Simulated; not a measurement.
## Cl_O-B_Sn in SnO2 (P4_2/mnm), charge 0

One charge state (0) of a complex in SnO2 (P4_2/mnm), run in a cell of 72 host atoms with 1 O and 1 Sn taken out and 1 Cl and 1 B put in.

Calculated with an electronic-structure code; plane-wave PAW DFT, r2SCAN; relaxation and single points of a defect supercell.

## 1. Starting point

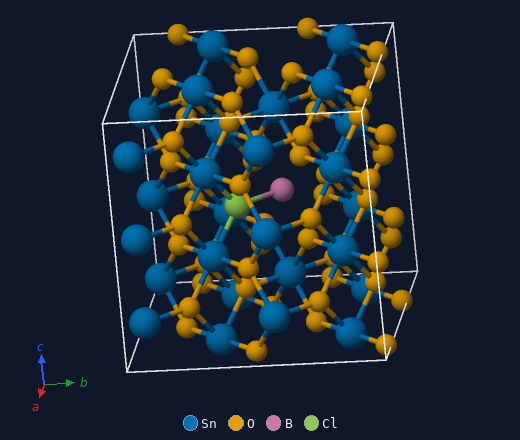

Start, viewed slightly off an axis; tin blue, oxygen orange, boron pink, chlorine green. Some periodic images of atoms are drawn too.

The cell holds 72 atoms: 23 Sn, 47 O, 1 B and 1 Cl. Cell: a = 9.516 Å, b = 9.516 Å, c = 9.602 Å, α = 90.0°, β = 90.0°, γ = 90.0°. It derives from SnO2 (space group P4_2/mnm). Nearest the centre at fractional (0.326, 0.674, 0.500): B25 at 1.03 Å, Cl28 at 1.03 Å, O30 at 2.31 Å, O29 at 2.31 Å, O35 at 2.31 Å, O36 at 2.31 Å, Sn62 at 2.83 Å, Sn68 at 2.83 Å.

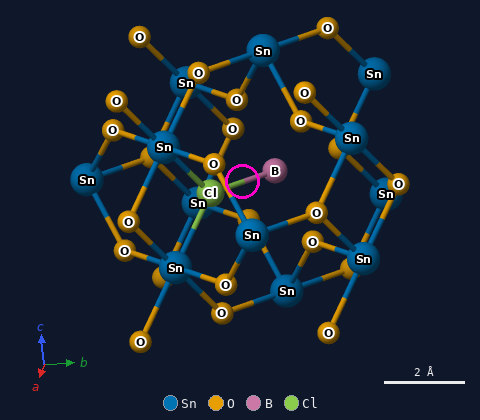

The atoms within 5 Å of the centre. A ring marks the centre wherever it is empty.

Screening for the image-charge correction: ε∞ = (4.60, 4.60, 4.91), ε0 = (13.48, 13.48, 10.42), from a response run on this crystal (DFPT, PBEsol) at that run's own cell.

The cell's shortest repeat is 9.5 Å.

## 2. Relaxation, r2SCAN

Random displacements of about 0.05 Å break the site symmetry at the start, so that the relaxation can reach a distorted minimum if there is one. Forces are taken at one point at (¼, ¼, ¼).

q0.relax/input.yaml reads:

```yaml
crystal:
  lattice:
    - [9.51550307, 0.0, 0.0]
    - [0.0, 9.51550307, 0.0]
    - [0.0, 0.0, 9.60204439]
  atoms:
    - { symbol: Sn, position: [0.25, 0.25, 0.16666667] }
    - { symbol: Sn, position: [0.0, 0.0, 0.0] }
    - { symbol: O, position: [0.09702862, 0.40297138, 0.16666667] }
    - { symbol: O, position: [0.40297138, 0.09702862, 0.16666667] }
    - { symbol: O, position: [0.15297138, 0.15297138, 0.0] }
    - { symbol: O, position: [0.34702862, 0.34702862, 0.0] }
    - { symbol: Sn, position: [0.25, 0.25, 0.5] }
    - { symbol: Sn, position: [0.0, 0.0, 0.33333333] }
    - { symbol: O, position: [0.09702862, 0.40297138, 0.5] }
    - { symbol: O, position: [0.40297138, 0.09702862, 0.5] }
    - { symbol: O, position: [0.15297138, 0.15297138, 0.33333333] }
    - { symbol: O, position: [0.34702862, 0.34702862, 0.33333333] }
    - { symbol: Sn, position: [0.25, 0.25, 0.83333333] }
    - { symbol: Sn, position: [0.0, 0.0, 0.66666667] }
    - { symbol: O, position: [0.09702862, 0.40297138, 0.83333333] }
    - { symbol: O, position: [0.40297138, 0.09702862, 0.83333333] }
    - { symbol: O, position: [0.15297138, 0.15297138, 0.66666667] }
    - { symbol: O, position: [0.34702862, 0.34702862, 0.66666667] }
    - { symbol: Sn, position: [0.25, 0.75, 0.16666667] }
    - { symbol: Sn, position: [0.0, 0.5, 0.0] }
    - { symbol: O, position: [0.09702862, 0.90297138, 0.16666667] }
    - { symbol: O, position: [0.40297138, 0.59702862, 0.16666667] }
    - { symbol: O, position: [0.15297138, 0.65297138, 0.0] }
    - { symbol: O, position: [0.34702862, 0.84702862, 0.0] }
    - { symbol: B, position: [0.25, 0.75, 0.5] }
    - { symbol: Sn, position: [0.0, 0.5, 0.33333333] }
    - { symbol: O, position: [0.09702862, 0.90297138, 0.5] }
    - { symbol: Cl, position: [0.40297138, 0.59702862, 0.5] }
    - { symbol: O, position: [0.15297138, 0.65297138, 0.33333333] }
    - { symbol: O, position: [0.34702862, 0.84702862, 0.33333333] }
    - { symbol: Sn, position: [0.25, 0.75, 0.83333333] }
    - { symbol: Sn, position: [0.0, 0.5, 0.66666667] }
    - { symbol: O, position: [0.09702862, 0.90297138, 0.83333333] }
    - { symbol: O, position: [0.40297138, 0.59702862, 0.83333333] }
    - { symbol: O, position: [0.15297138, 0.65297138, 0.66666667] }
    - { symbol: O, position: [0.34702862, 0.84702862, 0.66666667] }
    - { symbol: Sn, position: [0.75, 0.25, 0.16666667] }
    - { symbol: Sn, position: [0.5, 0.0, 0.0] }
    - { symbol: O, position: [0.59702862, 0.40297138, 0.16666667] }
    - { symbol: O, position: [0.90297138, 0.09702862, 0.16666667] }
    - { symbol: O, position: [0.65297138, 0.15297138, 0.0] }
    - { symbol: O, position: [0.84702862, 0.34702862, 0.0] }
    - { symbol: Sn, position: [0.75, 0.25, 0.5] }
    - { symbol: Sn, position: [0.5, 0.0, 0.33333333] }
    - { symbol: O, position: [0.59702862, 0.40297138, 0.5] }
    - { symbol: O, position: [0.90297138, 0.09702862, 0.5] }
    - { symbol: O, position: [0.65297138, 0.15297138, 0.33333333] }
    - { symbol: O, position: [0.84702862, 0.34702862, 0.33333333] }
    - { symbol: Sn, position: [0.75, 0.25, 0.83333333] }
    - { symbol: Sn, position: [0.5, 0.0, 0.66666667] }
    - { symbol: O, position: [0.59702862, 0.40297138, 0.83333333] }
    - { symbol: O, position: [0.90297138, 0.09702862, 0.83333333] }
    - { symbol: O, position: [0.65297138, 0.15297138, 0.66666667] }
    - { symbol: O, position: [0.84702862, 0.34702862, 0.66666667] }
    - { symbol: Sn, position: [0.75, 0.75, 0.16666667] }
    - { symbol: Sn, position: [0.5, 0.5, 0.0] }
    - { symbol: O, position: [0.59702862, 0.90297138, 0.16666667] }
    - { symbol: O, position: [0.90297138, 0.59702862, 0.16666667] }
    - { symbol: O, position: [0.65297138, 0.65297138, 0.0] }
    - { symbol: O, position: [0.84702862, 0.84702862, 0.0] }
    - { symbol: Sn, position: [0.75, 0.75, 0.5] }
    - { symbol: Sn, position: [0.5, 0.5, 0.33333333] }
    - { symbol: O, position: [0.59702862, 0.90297138, 0.5] }
    - { symbol: O, position: [0.90297138, 0.59702862, 0.5] }
    - { symbol: O, position: [0.65297138, 0.65297138, 0.33333333] }
    - { symbol: O, position: [0.84702862, 0.84702862, 0.33333333] }
    - { symbol: Sn, position: [0.75, 0.75, 0.83333333] }
    - { symbol: Sn, position: [0.5, 0.5, 0.66666667] }
    - { symbol: O, position: [0.59702862, 0.90297138, 0.83333333] }
    - { symbol: O, position: [0.90297138, 0.59702862, 0.83333333] }
    - { symbol: O, position: [0.65297138, 0.65297138, 0.66666667] }
    - { symbol: O, position: [0.84702862, 0.84702862, 0.66666667] }
  host:
    repeats: [2, 2, 3]
    atoms:
      - { symbol: Sn, position: [0.5, 0.5, 0.5] }
      - { symbol: Sn, position: [0.0, 0.0, 0.0] }
      - { symbol: O, position: [0.19405723, 0.80594277, 0.5] }
      - { symbol: O, position: [0.80594277, 0.19405723, 0.5] }
      - { symbol: O, position: [0.30594277, 0.30594277, 0.0] }
      - { symbol: O, position: [0.69405723, 0.69405723, 0.0] }
basis:
  ecutwfc: 500
  xc_grid: 2
hamiltonian:
  xc: r2scan
  pseudopotentials: { kind: paw, paw: { folder: soft_1 } }
kpoints:
  mp_grid: { grid: [1, 1, 1], shift: [0.25, 0.25, 0.25] }
scf:
  occupations: { method: fixed }
  max_iter: 80
output:
  forces: true
  charged_corrections:
    epsilon: [4.6, 4.6, 4.91]
    static_epsilon: [13.48, 13.48, 10.42]
    defect_position: [0.326486, 0.673514, 0.5]
relax:
  f_tol: 0.02
  max_steps: 80
  random_displacement: { amplitude: 0.05, seed: 9150 }
checkpoint:
  write: "../q0.relax.run"
  compress: false
  write_wavefunctions: true
  write_every: 100000
```

The run is started by

```console
$ dft run input.yaml --threads 4 --pin off --max-ram 15073MiB --backend cpu --events-out ev --progress --plain --runs-dir out
```

Numbers of over 12 decimals in the logs are rounded to 6 here.

Output:

```text
[... repeated set-up lines and file paths are left out, and long positions are rounded to six places ...]
Engine: dft, aarch64-unknown-linux-gnu
Pseudopotentials: kind: paw
Pseudopotential: Sn, paw, valence charge 14, recommended cutoff 500 eV (meta_gga), soft_1/Sn.paw
Pseudopotential: O, paw, valence charge 6, recommended cutoff 500 eV (meta_gga), soft_1/O.paw
Pseudopotential: B, paw, valence charge 3, recommended cutoff 500 eV (meta_gga), soft_1/B.paw
Pseudopotential: Cl, paw, valence charge 7, recommended cutoff 500 eV (meta_gga), soft_1/Cl.paw
Functional definition: r2SCAN
  parameter k0 = 0.174
  parameter k1 = 0.065
  parameter a1 = 4.9479
  exchange = r2scan_x(k0 = k0, k1 = k1, a1 = a1)
  correlation = r2scan_c
Crystal: 72 atoms, lattice volume = 869.415 Å³
Basis set: ecut = 500 eV, 22119 PW (Γ), exchange–correlation on 144×144×144 points (8 copies of the dense FFT grid, shifted against one another)
Bands: 379, of which v1, the nominal top of the filled ones, is band 307 counted from 1 (306 counted from 0)
Symmetry: 1 space group operations
k-points: 1
Non-local potential: Sn, projectors of the file, l = 0: 2, l = 1: 2, l = 2: 2, l = 3: 1
Non-local potential: O, projectors of the file, l = 0: 2, l = 1: 2, l = 2: 1
Non-local potential: B, projectors of the file, l = 0: 2, l = 1: 2, l = 2: 1
Non-local potential: Cl, projectors of the file, l = 0: 2, l = 1: 2, l = 2: 1
PAW form: soft (Blöchl's): semilocal exchange-correlation on the pseudo side does not see the compensation charge
PAW frozen core: Sn, regenerated for the run's functional (the file was generated under x = pbe(κ = 0.804, μ = 0.219515), c = pbe(β = 0.066725))
PAW frozen core: O, regenerated for the run's functional (the file was generated under x = pbe(κ = 0.804, μ = 0.219515), c = pbe(β = 0.066725))
PAW frozen core: B, regenerated for the run's functional (the file was generated under x = pbe(κ = 0.804, μ = 0.219515), c = pbe(β = 0.066725))
PAW frozen core: Cl, regenerated for the run's functional (the file was generated under x = pbe(κ = 0.804, μ = 0.219515), c = pbe(β = 0.066725))
PAW one-centre angular grid: Sn, 590 points (default); XC on 160 Gauss nodes
PAW one-centre angular grid: O, 302 points (default); XC on 160 Gauss nodes
PAW one-centre angular grid: B, 302 points (default); XC on 223 of its mesh's 2233 points in the sphere
PAW one-centre angular grid: Cl, 302 points (default); XC on 160 Gauss nodes
Initial density: superposition of atomic densities (chi_scale 0.1, normalization cell, long waves kept (reshape's long-wave potential 0.22 eV rms))
Initial wavefunctions: pseudopotential atomic-orbital guess
Functional: x = r2scan, c = r2scan; τ floored in thin density (d = 2e-4 eV/Å³)
SCF iter   1: F=—  HF=-166858.838227 eV  |F-HF|=—  |Δ(HF+E_count)|=         —  Δρ=8.50e-2  dr2=5.78e1  dr2_τ=6.24e0  ethr=3.10e-3  ⟨swp⟩=4.0  Hψ=1217  notcnv=0  defer=69
preconditioner: auto → Resta (q_TF=auto, 2.575 Å⁻¹)  ε∞=3.2  [insulator: Δε(μ)=2.136 eV  Ē_g=20.902 eV  n_scr=250 (ndim 8)  ℏωp=31.2 eV  f_vac=0.000  ε∞_Penn≈3.2]
SCF iter   2: F=—  HF=-166851.583407 eV  |F-HF|=—  |Δ(HF+E_count)|=    7.25e0  Δρ=4.12e-2  dr2=8.27e0  dr2_τ=8.86e-1  ethr=3.10e-3  ⟨swp⟩=3.0  Hψ=608  notcnv=0  defer=70
SCF iter   3: F=—  HF=-166852.807503 eV  |F-HF|=—  |Δ(HF+E_count)|=    1.22e0  Δρ=1.43e-2  dr2=1.35e0  dr2_τ=9.95e-2  ethr=1.35e-3  ⟨swp⟩=3.0  Hψ=459  notcnv=0  defer=70
SCF iter   4: F=—  HF=-166852.931773 eV  |F-HF|=—  |Δ(HF+E_count)|=   1.24e-1  Δρ=3.67e-3  dr2=7.03e-2  dr2_τ=1.16e-2  ethr=2.20e-4  ⟨swp⟩=3.0  Hψ=503  notcnv=0  defer=70
SCF iter   5: F=—  HF=-166852.948130 eV  |F-HF|=—  |Δ(HF+E_count)|=   1.64e-2  Δρ=1.64e-3  dr2=1.76e-2  dr2_τ=2.40e-3  ethr=1.15e-5  ⟨swp⟩=3.0  Hψ=581  notcnv=0  defer=70
SCF iter   6: F=—  HF=-166852.946763 eV  |F-HF|=—  |Δ(HF+E_count)|=   1.37e-3  Δρ=5.43e-4  dr2=1.52e-3  dr2_τ=1.82e-4  ethr=2.87e-6  ⟨swp⟩=2.0  Hψ=484  notcnv=0  defer=70
SCF iter   7: F=—  HF=-166852.948655 eV  |F-HF|=—  |Δ(HF+E_count)|=   1.89e-3  Δρ=2.26e-4  dr2=3.44e-4  dr2_τ=3.99e-5  ethr=2.47e-7  ⟨swp⟩=2.0  Hψ=506  notcnv=0  defer=70
SCF iter   8: F=—  HF=-166852.948616 eV  |F-HF|=—  |Δ(HF+E_count)|=   3.87e-5  Δρ=4.48e-5  dr2=1.26e-5  dr2_τ=1.24e-6  ethr=5.61e-8  ⟨swp⟩=2.0  Hψ=486  notcnv=0  defer=70
SCF iter   9: F=-166852.948620 eV  HF=-166852.948621 eV  |F-HF|=1.33e-6  |Δ(HF+E_count)|=   5.31e-6  Δρ=1.79e-5  dr2=2.39e-6  dr2_τ=2.60e-7  ethr=1.63e-9  ⟨swp⟩=4.0  Hψ=1152  notcnv=0
SCF 1 converged in 9 iterations: F = -166852.948620 eV  dr2 = 2.39e-6
  greatest PAW one-centre occupation: 0.995 electrons in one spin orbital (limit 2), on the Sn atom at site 1 (counted from 0), in its partial waves of l = 2
relax step   1: F+E_penalty+E_count = -166852.94862000 eV  Δ(F+E_penalty+E_count) = +0.000e0 eV  max|allowed force component| = 7.131e0 eV/Å  Δτ_max = 0.0000 Å  (9 SCF iters, dr2 threshold 1.00e-5 eV, accepted)
[... the SCF cycles and remarks between the steps are left out from here to the last step ...]
relax step   2: F+E_penalty+E_count = -166858.03753468 eV  Δ(F+E_penalty+E_count) = -5.089e0 eV  max|allowed force component| = 2.217e0 eV/Å  Δτ_max = 0.1946 Å  (7 SCF iters, dr2 threshold 1.00e-4 eV, accepted)
relax step   3: F+E_penalty+E_count = -166859.66805223 eV  Δ(F+E_penalty+E_count) = -1.631e0 eV  max|allowed force component| = 2.775e0 eV/Å  Δτ_max = 0.1775 Å  (6 SCF iters, dr2 threshold 1.00e-4 eV, accepted)
relax step   4: F+E_penalty+E_count = -166860.93637040 eV  Δ(F+E_penalty+E_count) = -1.268e0 eV  max|allowed force component| = 2.193e0 eV/Å  Δτ_max = 0.1948 Å  (6 SCF iters, dr2 threshold 1.00e-4 eV, accepted)
relax step   5: F+E_penalty+E_count = -166861.63366615 eV  Δ(F+E_penalty+E_count) = -6.973e-1 eV  max|allowed force component| = 1.834e0 eV/Å  Δτ_max = 0.1953 Å  (6 SCF iters, dr2 threshold 1.00e-4 eV, accepted)
relax step   6: F+E_penalty+E_count = -166862.23548900 eV  Δ(F+E_penalty+E_count) = -6.018e-1 eV  max|allowed force component| = 1.587e0 eV/Å  Δτ_max = 0.2000 Å  (6 SCF iters, dr2 threshold 1.00e-4 eV, accepted)
relax step   7: F+E_penalty+E_count = -166862.74634418 eV  Δ(F+E_penalty+E_count) = -5.109e-1 eV  max|allowed force component| = 8.423e-1 eV/Å  Δτ_max = 0.1950 Å  (6 SCF iters, dr2 threshold 1.00e-4 eV, accepted)
relax step   8: F+E_penalty+E_count = -166862.97396187 eV  Δ(F+E_penalty+E_count) = -2.276e-1 eV  max|allowed force component| = 3.383e-1 eV/Å  Δτ_max = 0.2000 Å  (7 SCF iters, dr2 threshold 1.00e-4 eV, accepted)
relax step   9: F+E_penalty+E_count = -166863.03045735 eV  Δ(F+E_penalty+E_count) = -5.650e-2 eV  max|allowed force component| = 2.542e-1 eV/Å  Δτ_max = 0.0891 Å  (6 SCF iters, dr2 threshold 1.85e-5 eV, accepted)
relax step  10: F+E_penalty+E_count = -166863.03691427 eV  Δ(F+E_penalty+E_count) = -6.457e-3 eV  max|allowed force component| = 6.395e-2 eV/Å  Δτ_max = 0.0182 Å  (5 SCF iters, dr2 threshold 1.04e-5 eV, accepted)
relax step  11: F+E_penalty+E_count = -166863.03772971 eV  Δ(F+E_penalty+E_count) = -8.154e-4 eV  max|allowed force component| = 5.605e-2 eV/Å  Δτ_max = 0.0067 Å  (7 SCF iters, accepted)
SCF iter   1: F=—  HF=-166863.036745 eV  |F-HF|=—  |Δ(HF+E_count)|=         —  Δρ=2.08e-4  dr2=2.03e-4  dr2_τ=1.94e-3  ethr=3.49e-7  ⟨swp⟩=4.0  Hψ=843  notcnv=0  defer=70
SCF iter   2: F=—  HF=-166863.036892 eV  |F-HF|=—  |Δ(HF+E_count)|=   1.47e-4  Δρ=1.02e-4  dr2=4.55e-5  dr2_τ=3.52e-6  ethr=3.30e-8  ⟨swp⟩=2.0  Hψ=717  notcnv=0  defer=69
SCF iter   3: F=—  HF=-166863.037972 eV  |F-HF|=—  |Δ(HF+E_count)|=   1.08e-3  Δρ=3.45e-5  dr2=6.88e-6  dr2_τ=1.04e-6  ethr=7.42e-9  ⟨swp⟩=2.0  Hψ=618  notcnv=0  defer=68
SCF iter   4: F=—  HF=-166863.037973 eV  |F-HF|=—  |Δ(HF+E_count)|=   1.32e-6  Δρ=1.31e-5  dr2=1.06e-6  dr2_τ=1.43e-7  ethr=1.12e-9  ⟨swp⟩=2.0  Hψ=565  notcnv=0  defer=68
SCF iter   5: F=—  HF=-166863.037973 eV  |F-HF|=—  |Δ(HF+E_count)|=   1.97e-7  Δρ=4.02e-6  dr2=1.17e-7  dr2_τ=1.41e-8  ethr=1.72e-10  ⟨swp⟩=2.0  Hψ=501  notcnv=0  defer=68
SCF iter   6: F=-166863.037973 eV  HF=-166863.037973 eV  |F-HF|=8.82e-9  |Δ(HF+E_count)|=   2.52e-8  Δρ=1.90e-6  dr2=2.36e-8  dr2_τ=3.37e-9  ethr=1.63e-11  ⟨swp⟩=5.0  Hψ=1149  notcnv=0
SCF 12 converged in 6 iterations: F = -166863.037973 eV  dr2 = 2.36e-8
relax step  12: F+E_penalty+E_count = -166863.03797349 eV  Δ(F+E_penalty+E_count) = -2.438e-4 eV  max|allowed force component| = 5.312e-3 eV/Å  Δτ_max = 0.0028 Å  (6 SCF iters, accepted)
NSCF: frozen V_eff on 1 k-points
the band table was solved once a step of the walk had ended and its energy, with any forces and stress, was formed, with the checks that follow a solve (1661 applications of the Hamiltonian). They found nothing against the state; [...]
iter 1 solved again at ethr=3.84e-12 eV; its pass at ethr=3.10e-3 eV (dr2=2.36e-8 eV) is discarded
SCF iter   1: F=—  HF=-166863.037973 eV  |F-HF|=—  |Δ(HF+E_count)|=         —  Δρ=1.90e-6  dr2=2.36e-8  dr2_τ=3.36e-9  ethr=3.84e-12  ⟨swp⟩=2.0  Hψ=1359  notcnv=0
SCF iter   2: F=-166863.037973 eV  HF=-166863.037973 eV  |F-HF|=1.75e-9  |Δ(HF+E_count)|=    0.00e0  Δρ=6.99e-7  dr2=3.47e-9  dr2_τ=6.62e-10  ethr=3.84e-12  ⟨swp⟩=4.0  Hψ=886  notcnv=0
SCF 13 converged in 2 iterations: F = -166863.037973 eV  dr2 = 3.47e-9
NSCF: frozen V_eff on 1 k-points
the band table was solved once a step of the walk had ended and its energy, with any forces and stress, was formed, with the checks that follow a solve (1206 applications of the Hamiltonian). They found nothing against the state; [...]
SCF converged after 2 iterations
Free energy (F): -166863.037973 eV
Harris-Foulkes:  -166863.037973 eV  (|F-HF|=1.75e-9)
Internal energy: -166863.037973 eV  (E = F + TS)
E sigma→0 (E₀):  -166863.037973 eV
Fermi energy:    9.187022 eV
--- Per-component energies (eV) ---
  E_band       = -1956.420500
  E_kinetic    = 12120.471972
  E_local      = -38110.990254  (includes V_loc(G=0)·N_el)
  E_nonlocal   = 5818.102687
  E_hartree    = 17324.274430
  E_xc         = -6104.661339
  E_vxc        = -6894.166277  (∫ρ·V_xc dr)
  E_paw        = -109704.449805  (= ΣΔE_a)
  E_vpaw       = -9969.024107  (= ΣTr[D̂ρ^β])
  E_aug_tail   = 0.014774  (compensation charges beyond the density's cutoff)
  E_vtau       = 430.621321  (kinetic-family band-sum trace: ∫τ·v_τ [+ j·A + Jᵃ·Aᵃ] dr)
  E_ewald      = -48221.056746
  E_core_change = 15.256306  (= ΣΔE_core)
  E_smearing   = -0.000000  (= −TS)
  E_closure    = -0.000000  (closes the sum)
  Σ components = -166863.037973   (vs F -166863.037973, Δ=0.00e0)
--- Forces (eV/Å), atoms counted from 1 ---
  atom   1  Sn     0.00052828     0.00164492    -0.00174854
  atom   2  Sn    -0.00198707     0.00251147    -0.00281848
  [... 22 atoms left out ...]
  atom  25  B      0.00077005     0.00004814    -0.00313521
  [... 1 atom left out ...]
  atom  27  O      0.00058393    -0.00083362     0.00035821
  atom  28  Cl    -0.00067951     0.00030276     0.00533704
  atom  29  O      0.00086530     0.00052543     0.00437434
  atom  30  O     -0.00047125    -0.00181782     0.00527039
  [... 3 atoms left out ...]
  atom  34  O      0.00076448    -0.00005231     0.00155731
  atom  35  O     -0.00005453     0.00069972    -0.00000152
  atom  36  O     -0.00059228     0.00312581     0.00214636
  [... 25 atoms left out ...]
  atom  62  Sn     0.00414538    -0.00304904    -0.00526100
  [... 5 atoms left out ...]
  atom  68  Sn     0.00116000    -0.00109684     0.00082156
  [... 4 atoms left out ...]
  max |Σ_I F_I| component: 1.51e-3 eV/Å
--- Band table (eV) ---
  k-point 0: bands = ["-13.1012", "-13.0166", "-12.9493", "-12.9206", [... 371 left out ...] "20.5278", "20.6136", "20.6768", "20.7482"]
--- Relaxed structure (12 steps of the walk, 12 accepted, 0 SCFs on fresh bases) ---
  F+E_penalty+E_count = -166863.03797349 eV   max|allowed force component| = 5.312e-3 eV/Å
  atoms:
    - { symbol: Sn, position: [0.250579, 0.250635, 0.167667] }
    - { symbol: Sn, position: [0.001303, -0.000766, -0.003380] }
    [... 22 atoms left out ...]
    - { symbol: B, position: [0.194113, 0.806518, 0.405446] }
    [... 1 atom left out ...]
    - { symbol: O, position: [0.107377, 0.893181, 0.481368] }
    - { symbol: Cl, position: [0.380624, 0.620186, 0.504637] }
    - { symbol: O, position: [0.144859, 0.684651, 0.337074] }
    - { symbol: O, position: [0.315922, 0.855768, 0.337021] }
    [... 3 atoms left out ...]
    - { symbol: O, position: [0.408362, 0.592110, 0.833111] }
    - { symbol: O, position: [0.140255, 0.654244, 0.674129] }
    - { symbol: O, position: [0.346519, 0.859806, 0.673835] }
    [... 25 atoms left out ...]
    - { symbol: Sn, position: [0.508865, 0.491686, 0.329628] }
    [... 5 atoms left out ...]
    - { symbol: Sn, position: [0.512349, 0.488222, 0.676582] }
    [... 4 atoms left out ...]
```

The job ended after 5.5 min (4 threads of Arm Neoverse V2, shared host; peak memory 2.4 GiB; 21 min of CPU time).

(Continued in part 2 of 2.)

[Logs are printed without paths, hosts, clocks, repeated set-up lines and the standing remarks that a program may print on its own settings, such as how far it seeks lower states.]

[Hosts, paths, dates, database ids (printed as entryN), source tags and the programs' standing remarks are cut or masked in the printed files.]

[A defect's name tells the site on which it was built; relaxed atoms can leave that site.]

[For some hosts the program warned that the k-mesh of the response run may be too coarse for force constants and the static dielectric constant; such warnings are not shown here.]
